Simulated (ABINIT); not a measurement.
## RbBr (Pm-3m): G0W0 in ABINIT against the screening cutoff in the self-energy

Aim: move the screening cutoff in the self-energy of a G0W0 run on RbBr (Pm-3m) over a wide range.

Main program and level: ABINIT 10.8.3; LDA and many-body steps on it, plane waves.

## (1) Set-up

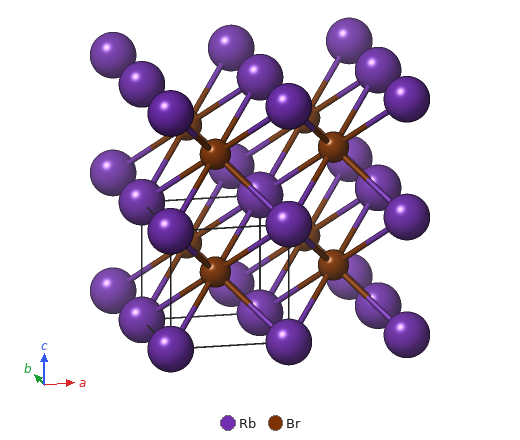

The cell as given, slightly off an axis (rubidium purple, bromine brown). 2×2×2 cells are drawn. Some periodic images of atoms are drawn too.

The cell and positions are those that the Materials Project relaxed with its own functionals (PBE, PBE+U or r2SCAN), kept fixed. This is not the form that RbBr usually takes at ambient conditions.

## (2) Screening, 4×4×4 mesh, 122 bands, screening to 176.9 eV

This step: ABINIT 10.8.3; RPA screening on LDA, plane waves, norm-conserving pseudopotentials.

The RPA dielectric matrix is built and inverted for each q.

The input, run.abi:

```
acell 3*1.0 Angstrom
rprim 
  4.126077300000 0.000000000000 0.000000000000
  0.000000000000 4.126077300000 0.000000000000
  0.000000000000 0.000000000000 4.126077300000
ntypat 2
znucl 37 35
natom 2
typat 1 2
xred 
  0.000000000000 0.000000000000 0.000000000000
  0.500000000000 0.500000000000 0.500000000000
pp_dirpath "pseudos"
pseudos "Rb.upf, Br.upf"
ecut 18
ngkpt 4 4 4
nshiftk 1
shiftk 0 0 0
kptopt 1
chksymbreak 0
istwfk *1
occopt 1
irdwfk 1
optdriver 3
nband 122
ecuteps 6.5
inclvkb 2
awtr 1
symchi 1
indata_prefix "in"
outdata_prefix "out"
tmpdata_prefix "tmp"
```

On the command line:

```sh
$ OMP_NUM_THREADS=1 mpirun -n 4 abinit run.abi > log
```

The log of the run:

```text
.Version 10.8.3 of ABINIT. v10.8.2 released Aug 2026.

 Symmetries : space group Pm -3 m (#221); Bravais cP (primitive cubic)
[... echo of the input left out ...]
== DATASET  1 ==================================================================
-   mpi_nproc: 4, omp_nthreads: 1 (-1 if OMP is not activated)

--- !DatasetInfo
iteration_state: {dtset: 1, }
dimensions: {natom: 2, nkpt: 10, mband: 122, nsppol: 1, nspinor: 1, nspden: 1, mpw: 1750, }
cutoff_energies: {ecut:  18.0, pawecutdg:  -1.0, }
electrons: {nelect:   1.60000000E+01, charge:   0.00000000E+00, occopt:   1.00000000E+00, tsmear:   1.00000000E-02, }

 SCREENING: Calculation of the susceptibility and dielectric matrices

 Based on a program developped by R.W. Godby, V. Olevano, G. Onida, and L. Reining.
 Incorporated in ABINIT by V. Olevano, G.-M. Rignanese, and M. Torrent.
.Using double precision arithmetic ; gwpc =  8

[... cell and pseudopotentials left out ...]
--------------------------------------------------------------------------------

 ==== K-mesh for the wavefunctions ====
 Number of points in the irreducible wedge :    10
[... list of points left out ...]
 Together with 48 symmetry operations and time-reversal symmetry
 yields    64 points in the full Brillouin Zone.

 ==== Q-mesh for the screening function ====
 Number of points in the irreducible wedge :    10
[... list of points left out ...]
 Together with 48 symmetry operations and time-reversal symmetry
 yields    64 points in the full Brillouin Zone.

 setmesh: FFT mesh size selected  =    24x   24x   24
          total number of points  =        13824

 vcoul_init : cutoff-mode = AUXILIARY_FUNCTION
 q-points for optical limit:   1
     1)      0.000010    0.000020    0.000030

- screening: taking advantage of time-reversal symmetry
- Maximum band index for partially occupied states nbvw = 8
- Remaining bands to be divided among processors   nbcw = 114
- Number of bands treated by each node ~28

 Number of electrons calculated from density =   16.0000; Expected =   16.0000
 average of density, n =  0.033753
 r_s =    1.9196
 omega_plasma =   17.7219 [eV]

 calculating chi0 at frequencies [eV] :
  1    0.000000E+00    0.000000E+00
  2    0.000000E+00    1.772194E+01

--------------------------------------------------------------------------------
  q-point number  1        q = ( 0.000000, 0.000000, 0.000000) [r.l.u.]
--------------------------------------------------------------------------------
[... chi0 elements left out ...]
 For q-point:  0.000010 0.000020 0.000030
  dielectric constant =   2.8692
  dielectric constant without local fields =   3.4053

  Average fulfillment of the sum rule on Im[epsilon] for q-point    1 :     86.08  [%]
[... wings left out ...]
  q-point number  2        q = ( 0.250000, 0.000000, 0.000000) [r.l.u.]
--------------------------------------------------------------------------------
[... chi0 elements left out ...]
  Average fulfillment of the sum rule on Im[epsilon] for q-point    2 :     94.22  [%]

 [... 8 further q-points ...]
```

The job ended after 35 s (4 MPI ranks of Arm Neoverse V2, shared host; peak memory 0.66 GiB; 2.3 min of CPU time).

This step gave:

* ε∞ with local fields, on this mesh, along the program's q direction: 2.869
* the same without local fields: 3.405
* plasma frequency: 17.72 eV
* plane waves in the screening matrix: 389

Local fields lower ε∞ by 16 %. On a Γ-centred mesh this coarse the value itself is usually too large, while a short band sum pulls it down.

## (3) 0.7 Ha

This step: G0W0 on LDA, plane waves, norm-conserving pseudopotentials.

Changes to run.abi since step 2:

```diff
@@ -23,8 +23,17 @@
 irdwfk 1
-optdriver 3
+optdriver 4
 nband 122
-ecuteps 6.5
-inclvkb 2
-awtr 1
-symchi 1
+gwcalctyp 0
+ecutsigx 18
+symsigma 1
+nkptgw 2
+kptgw 
+  0.5000000000 0.5000000000 0.0000000000
+  0.0000000000 0.0000000000 0.0000000000
+bdgw 
+  6 10
+  6 11
+ecuteps 0.7
+irdscr 1
+ppmodel 1
 indata_prefix "in"
```

The log of the run:

```text
.Version 10.8.3 of ABINIT. v10.8.2 released Aug 2026.

 Symmetries : space group Pm -3 m (#221); Bravais cP (primitive cubic)
[... echo of the input left out ...]
== DATASET  1 ==================================================================
-   mpi_nproc: 4, omp_nthreads: 1 (-1 if OMP is not activated)

--- !DatasetInfo
iteration_state: {dtset: 1, }
dimensions: {natom: 2, nkpt: 10, mband: 122, nsppol: 1, nspinor: 1, nspden: 1, mpw: 1750, }
cutoff_energies: {ecut:  18.0, pawecutdg:  -1.0, }
electrons: {nelect:   1.60000000E+01, charge:   0.00000000E+00, occopt:   1.00000000E+00, tsmear:   1.00000000E-02, }

 SIGMA: Calculation of the GW corrections

 Based on a program developped by R.W. Godby, V. Olevano, G. Onida, and L. Reining.
 Incorporated in ABINIT by V. Olevano, G.-M. Rignanese, and M. Torrent.
.Using double precision arithmetic ; gwpc =  8

[... cell and pseudopotentials left out ...]
--------------------------------------------------------------------------------

 ==== K-mesh for the wavefunctions ====
 Number of points in the irreducible wedge :    10
[... list of points left out ...]
 Together with 48 symmetry operations and time-reversal symmetry
 yields    64 points in the full Brillouin Zone.

 ==== Q-mesh for screening function ====
 Number of points in the irreducible wedge :    10
[... list of points left out ...]
 Together with 48 symmetry operations and time-reversal symmetry
 yields    64 points in the full Brillouin Zone.

 vcoul_init : cutoff-mode = AUXILIARY_FUNCTION
 q-points for optical limit:   1
     1)      0.000010    0.000020    0.000030
 setmesh: FFT mesh size selected  =    30x   30x   30
          total number of points  =        27000

 Number of electrons calculated from density =   16.0000; Expected =   16.0000
 average of density, n =  0.033753
 r_s =    1.9196
 omega_plasma =   17.7219 [eV]

 === KS Band Gaps ===
  >>>> For spin  1
   Minimum direct gap =   3.8318 [eV], located at k-point      :   0.0000  0.0000  0.0000
   Fundamental gap    =   3.6730 [eV], Top of valence bands at :   0.5000  0.5000  0.0000
                                       Bottom of conduction at :   0.0000  0.0000  0.0000
 SIGMA fundamental parameters:
 PLASMON POLE MODEL  1
 number of plane-waves for SigmaX                 1743
 number of plane-waves for SigmaC and W             19
 number of plane-waves for wavefunctions          1743
 number of bands                                   122
 number of independent spin polarizations            1
 number of spinorial components                      1
 number of k-points in IBZ                          10
 number of q-points in IBZ                          10
 number of symmetry operations                      48
 number of k-points in BZ                           64
 number of q-points in BZ                           64
 number of frequencies for dSigma/dE                 9
 frequency step for dSigma/dE [eV]                0.25
 number of omega for Sigma on real axis              0
 max omega for Sigma on real axis  [eV]           0.00
 zcut for avoiding poles [eV]                     0.10

 EPSILON^-1 parameters (SCR file):
 dimension of the eps^-1 matrix on file            389
 dimension of the eps^-1 matrix used                19
 number of plane-waves for wavefunctions          1743
 number of bands                                   122
 number of q-points in IBZ                          10
 number of frequencies                               2
 number of real frequencies                          1
 number of imag frequencies                          1

 matrix elements of self-energy operator (all in [eV])

 Perturbative Calculation

--- !SelfEnergy_ee
iteration_state: {dtset: 1, }
kpoint     : [   0.500,    0.500,    0.000, ]
spin       : 1
KS_gap     :    4.993
QP_gap     :    7.554
Delta_QP_KS:    2.561
data: !SigmaeeData |
     Band     E0 <VxcDFT>   SigX SigC(E0)      Z dSigC/dE  Sig(E)    E-E0       E
        6  -1.140 -12.018 -16.113   2.302   0.826  -0.210 -13.501  -1.482  -2.622
        7  -1.140 -12.018 -16.113   2.302   0.826  -0.210 -13.501  -1.482  -2.622
        8  -0.062 -12.756 -16.559   2.209   0.833  -0.201 -14.083  -1.326  -1.388
        9   4.931  -7.756  -3.282  -3.038   0.860  -0.163  -6.521   1.234   6.166
       10   5.895  -8.394  -3.752  -3.035   0.859  -0.164  -7.013   1.380   7.275

--- !SelfEnergy_ee
iteration_state: {dtset: 1, }
kpoint     : [   0.000,    0.000,    0.000, ]
spin       : 1
KS_gap     :    3.832
QP_gap     :    6.291
Delta_QP_KS:    2.459
data: !SigmaeeData |
     Band     E0 <VxcDFT>   SigX SigC(E0)      Z dSigC/dE  Sig(E)    E-E0       E
        6  -0.221 -12.661 -16.491   2.209   0.832  -0.202 -14.010  -1.349  -1.570
        7  -0.221 -12.661 -16.491   2.209   0.832  -0.202 -14.010  -1.349  -1.570
        8  -0.221 -12.661 -16.491   2.209   0.832  -0.202 -14.010  -1.349  -1.570
        9   3.611  -7.954  -3.630  -3.033   0.860  -0.162  -6.844   1.110   4.721
       10   5.256  -7.801  -3.306  -3.030   0.859  -0.164  -6.542   1.258   6.515
       11   5.256  -7.801  -3.306  -3.030   0.859  -0.164  -6.542   1.258   6.515

== END DATASET(S) ==============================================================
================================================================================

 -outvars: echo values of variables after computation  --------
           etotal      0.0000000000E+00
            nband         122
             nkpt          10
          spgroup         221
 [... the other variables as echoed above ...]

 Calculation completed.
```

It took 2.5 s on 4 MPI ranks; peak memory 0.11 GiB; 9.6 s of CPU time.

Numbers from this step:

- G0W0 gap on the points computed: 6.109 eV
- starting gap on the mesh: 3.673 eV
- k of the valence top: 0.5, 0.5, 0
- k of the conduction bottom: 0, 0, 0
- Z at the valence top: 0.833
- Z at the conduction bottom: 0.86
- least direct G0W0 gap on the computed points: 6.291 eV

## (4) 1.3 Ha

Changes to run.abi since step 3:

```diff
@@ -35,3 +35,3 @@
   6 11
-ecuteps 0.7
+ecuteps 1.3
 irdscr 1
```

The log of the run:

```text
.Version 10.8.3 of ABINIT. v10.8.2 released Aug 2026.

 Symmetries : space group Pm -3 m (#221); Bravais cP (primitive cubic)
[... echo of the input left out ...]
== DATASET  1 ==================================================================
-   mpi_nproc: 4, omp_nthreads: 1 (-1 if OMP is not activated)

--- !DatasetInfo
iteration_state: {dtset: 1, }
dimensions: {natom: 2, nkpt: 10, mband: 122, nsppol: 1, nspinor: 1, nspden: 1, mpw: 1750, }
cutoff_energies: {ecut:  18.0, pawecutdg:  -1.0, }
electrons: {nelect:   1.60000000E+01, charge:   0.00000000E+00, occopt:   1.00000000E+00, tsmear:   1.00000000E-02, }

 SIGMA: Calculation of the GW corrections

 Based on a program developped by R.W. Godby, V. Olevano, G. Onida, and L. Reining.
 Incorporated in ABINIT by V. Olevano, G.-M. Rignanese, and M. Torrent.
.Using double precision arithmetic ; gwpc =  8

[... cell and pseudopotentials left out ...]
--------------------------------------------------------------------------------

 ==== K-mesh for the wavefunctions ====
 Number of points in the irreducible wedge :    10
[... list of points left out ...]
 Together with 48 symmetry operations and time-reversal symmetry
 yields    64 points in the full Brillouin Zone.

 ==== Q-mesh for screening function ====
 Number of points in the irreducible wedge :    10
[... list of points left out ...]
 Together with 48 symmetry operations and time-reversal symmetry
 yields    64 points in the full Brillouin Zone.

 vcoul_init : cutoff-mode = AUXILIARY_FUNCTION
 q-points for optical limit:   1
     1)      0.000010    0.000020    0.000030
 setmesh: FFT mesh size selected  =    30x   30x   30
          total number of points  =        27000

 Number of electrons calculated from density =   16.0000; Expected =   16.0000
[...]
number of omega for Sigma on real axis              0
 max omega for Sigma on real axis  [eV]           0.00
 zcut for avoiding poles [eV]                     0.10

 EPSILON^-1 parameters (SCR file):
 dimension of the eps^-1 matrix on file            389
 dimension of the eps^-1 matrix used                33
 number of plane-waves for wavefunctions          1743
 number of bands                                   122
 number of q-points in IBZ                          10
 number of frequencies                               2
 number of real frequencies                          1
 number of imag frequencies                          1

 matrix elements of self-energy operator (all in [eV])

 Perturbative Calculation

--- !SelfEnergy_ee
iteration_state: {dtset: 1, }
kpoint     : [   0.500,    0.500,    0.000, ]
spin       : 1
KS_gap     :    4.993
QP_gap     :    7.448
Delta_QP_KS:    2.455
data: !SigmaeeData |
     Band     E0 <VxcDFT>   SigX SigC(E0)      Z dSigC/dE  Sig(E)    E-E0       E
        6  -1.140 -12.018 -16.113   2.278   0.816  -0.226 -13.501  -1.483  -2.623
        7  -1.140 -12.018 -16.113   2.278   0.816  -0.226 -13.501  -1.483  -2.623
        8  -0.062 -12.756 -16.559   2.198   0.821  -0.218 -14.073  -1.317  -1.379
[...]
--- !SelfEnergy_ee
iteration_state: {dtset: 1, }
kpoint     : [   0.000,    0.000,    0.000, ]
spin       : 1
KS_gap     :    3.832
QP_gap     :    6.187
Delta_QP_KS:    2.356
data: !SigmaeeData |
     Band     E0 <VxcDFT>   SigX SigC(E0)      Z dSigC/dE  Sig(E)    E-E0       E
[...]
10   5.256  -7.801  -3.306  -3.112   0.857  -0.168  -6.616   1.184   6.441
       11   5.256  -7.801  -3.306  -3.112   0.857  -0.168  -6.616   1.184   6.441

== END DATASET(S) ==============================================================
================================================================================

 -outvars: echo values of variables after computation  --------
           etotal      0.0000000000E+00
            nband         122
             nkpt          10
          spgroup         221
 [... the other variables as echoed above ...]

 Calculation completed.
```

It took 2.5 s on 4 MPI ranks; peak memory 0.12 GiB; 9.7 s of CPU time.

Numbers from this step:

| Quantity | Value |
| --- | --- |
| G0W0 gap on the points computed | 6.003 eV |
| starting gap on the mesh | 3.673 eV |
| k of the valence top | 0.5, 0.5, 0 |
| k of the conduction bottom | 0, 0, 0 |
| Z at the valence top | 0.821 |
| Z at the conduction bottom | 0.857 |
| least direct G0W0 gap on the computed points | 6.188 eV |

## (5) 2.3 Ha

The self-energy is evaluated for the states that the input lists, and the levels follow from it, in one-shot runs by the linearised quasiparticle equation.

Changes to run.abi since step 4:

```diff
@@ -35,3 +35,3 @@
   6 11
-ecuteps 1.3
+ecuteps 2.3
 irdscr 1
```

The log of the run:

```text
.Version 10.8.3 of ABINIT. v10.8.2 released Aug 2026.

 Symmetries : space group Pm -3 m (#221); Bravais cP (primitive cubic)
[... echo of the input left out ...]
== DATASET  1 ==================================================================
-   mpi_nproc: 4, omp_nthreads: 1 (-1 if OMP is not activated)

--- !DatasetInfo
iteration_state: {dtset: 1, }
dimensions: {natom: 2, nkpt: 10, mband: 122, nsppol: 1, nspinor: 1, nspden: 1, mpw: 1750, }
cutoff_energies: {ecut:  18.0, pawecutdg:  -1.0, }
[...]
Band     E0 <VxcDFT>   SigX SigC(E0)      Z dSigC/dE  Sig(E)    E-E0       E
[...]
10   5.256  -7.801  -3.306  -3.117   0.855  -0.169  -6.623   1.178   6.434
       11   5.256  -7.801  -3.306  -3.117   0.855  -0.169  -6.623   1.178   6.434

== END DATASET(S) ==============================================================
================================================================================

 -outvars: echo values of variables after computation  --------
           etotal      0.0000000000E+00
            nband         122
             nkpt          10
          spgroup         221
 [... the other variables as echoed above ...]

 Calculation completed.
```

Run time: 3.5 s. Hardware: 4 MPI ranks; peak memory 0.47 GiB; 13 s of CPU time.

This step gave:

```yaml
g0w0_gap_on_the_points_computed: 6.124 eV
starting_gap_on_the_mesh: 3.673 eV
k_of_the_valence_top: 0.5, 0.5, 0
k_of_the_conduction_bottom: 0, 0, 0
least_direct_g0w0_gap_on_the_computed_points: 6.3 eV
```

The gap on the mesh goes from 3.67 eV to 6.12 eV, a correction of +2.45 eV.

[end of part 1 of 2]

[Paths, hosts, dates, memory and timing lines, banners, echoed tables and standing remarks are left out of the program output.]

[Logs are printed without paths, hosts, clocks, repeated set-up lines and the standing remarks that a program may print on its own settings, such as how far it seeks lower states.]

[Runs of the session that timed out or met a known fault of the program may be left out.]

[Hosts, paths, dates, database ids (printed as entryN), source tags and the programs' standing remarks are cut or masked in the printed files.]

[G0W0 gaps are taken among the corrected bands and points alone; a level outside them can change the order at an edge.]

[Where the unnamed code stands beside ABINIT at settings called matched, ABINIT's density can come from a denser mesh and the files from another edition; pairs whose starting gaps differed by over 0.03 eV were left out, so agreement reads better than it is.]
